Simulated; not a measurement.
**HO+ (singlet): inputs that go wrong at distance O1–H2 = 1.926 Å**

3 inputs are run for HO+ (singlet) as typed; the log has to tell whether the result can be used and what must change.

The runs use an electronic-structure code, Gaussian basis; the settings change from run to run.

### Step 1. The system

The geometry derives from a PBE0/def2-TZVP stationary point (not a proven minimum). One bond is set to the value named and the two fragments are kept rigid.

2 atoms, charge 1, spin multiplicity 1.

Atoms are counted from 1 here; the program's logs count them from 0.

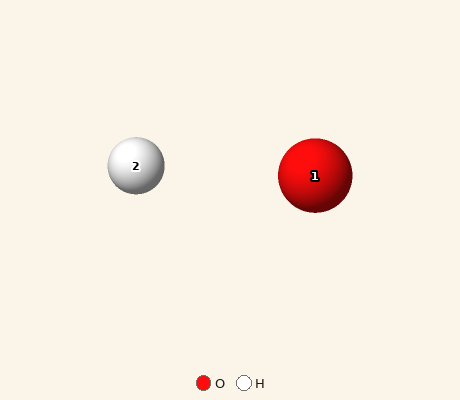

The geometry (oxygen red, hydrogen white); atoms are numbered from 1 in the order of the file.

### Step 2. Attempt 1

Contents of in.yaml:

```yaml
crystal:
  periodic: [false, false, false]
  atoms:
    - {symbol: O, position_ang: [0.000000, 0.000000, 0.000000]}
    - {symbol: H, position_ang: [0.000000, 0.000000, 1.926000]}
basis:
  gaussian: {orbitals: def2-mTZVP, fitting: {mean_field: def2-universal-jkfit}, point_charges: [{charge: -1.00, position_ang: [3.540, 0.103, -0.809]}]}
total_charge: 1
hamiltonian: {xc: pbe0}
correlation: {method: sc_nevpt2, electrons: all, active_space: {window: {electrons: 2, orbitals: 2}}}
scf: {lower_state_search: off}
```

On the command line:

```bash
$ dft run in.yaml --threads 1 --pin off --events-out ev --progress --plain --max-ram 2393MiB
```

What it wrote:

```text
Error: invalid value for `correlation.active_space`: it starts from restricted Hartree–Fock orbitals; set hamiltonian.xc: hf without magnetization.spin_polarized
```

Wall time 0.03 s (1 thread of Intel Xeon at 2.50GHz, shared host).

What is wrong: The run was refused. An active space is asked on a functional's orbitals. Cure: start from Hartree-Fock.

### Step 3. Attempt 2

Contents of in.yaml:

```yaml
crystal:
  periodic: [false, false, false]
  atoms:
    - {symbol: O, position_ang: [0.000000, 0.000000, 0.000000]}
    - {symbol: H, position_ang: [0.000000, 0.000000, 1.926000]}
basis:
  gaussian: {orbitals: "6-31G*"}
total_charge: 1
correlation: {active_space: {window: {electrons: 2, orbitals: 2}}}
magnetization: {spin_polarized: true, initial_magnetization: 0}
```

The command is unchanged.

What it wrote:

```text
Error: invalid value for `correlation.active_space`: it starts from restricted Hartree–Fock orbitals; set hamiltonian.xc: hf without magnetization.spin_polarized
```

It took 0.03 s on 1 thread of Intel Xeon at 2.50GHz, shared host.

**Diagnosis.** The run was refused. An active space is asked on unrestricted orbitals. To mend it, drop spin_polarized: true.

### Step 4. Attempt 3

Contents of in.yaml:

```yaml
crystal:
  periodic: [false, false, false]
  atoms:
    - {symbol: O, position_ang: [0.300000, 0.050000, 2.226000]}
    - {symbol: H, position_ang: [0.000000, 0.000000, 1.926000]}
basis:
  gaussian: {orbitals: cc-pVTZ}
total_charge: 1
magnetization: {spin_polarized: false}
correlation: {method: ccsdt_q_b, electrons: valence}
```

Same command.

What it wrote (excerpt; [...] marks lines left out):

```text
Functional definition: HF
  name "HF"
  cite "Fock, Z. Phys. 61, 126 (1930) doi:10.1007/BF01340294"
  parent pbe
[...]
454 factors; integrals over basis functions are off by at most 1.8e-7 eV
[...]
mean field -1998.19504221 eV, -73.4323133759 hartree, gradient 8.1e-7 eV, S^2 0.000000; 2 other end points of the search recorded, 0 dependent functions left out; unrestricted orbitals would lower it
unrestricted determinant -2000.94458006 eV, -73.5333570281 hartree, S^2 1.0074
1 core orbitals not correlated: weight in the atoms' cores, before any rotation towards them, 1.000 or more for the frozen orbitals, at most 0.000 for the correlated occupied ones
reference -1998.19504221 eV, -73.4323133759 hartree; 3, 3 occupied and 40, 40 virtual orbitals, 454 factors
second order -4.19027662 eV of doubles, -0.00000000 eV of singles
cycle   1  -4.65159713 eV  change   -4.6e-1 eV  update   4.6e-2
[...]
cycle  20  -5.67354187 eV  change   -8.4e-8 eV  update   4.0e-8
perturbative correction -0.01347797 eV, -0.0004953061 hartree
WARN: these amplitudes may be one of several solutions (largest doubles amplitude 0.96, level shift 0.00 eV)
Total energy: -2003.88206204 eV, -73.6413075000 hartree
```

Wall time 9 s (1 thread of Intel Xeon at 2.50GHz, shared host).

What is wrong: The run converged, which proves nothing about the input. One atom lies on top of another. The shortest distance is 0.43 Å, against 1.93 Å in the geometry of step 1. Its energy belongs to another geometry. Fix: restore its position.

### Step 5. How the runs ended

```tsv
attempt	level	ended	cause	time
1	NEVPT2(2,2)/def2-mTZVP	refused	an active space is asked on a functional's orbitals	0.03 s
2	CASSCF(2,2)/6-31G*	refused	an active space is asked on unrestricted orbitals	0.03 s
3	CCSDT(Q)/B on RHF/cc-pVTZ	converged	one atom lies on top of another	9 s
```

2 refused, 1 converged. The input that converges on a wrong geometry or spin is the dangerous one: no error points at it, so geometry and ⟨S²⟩ have to be checked.
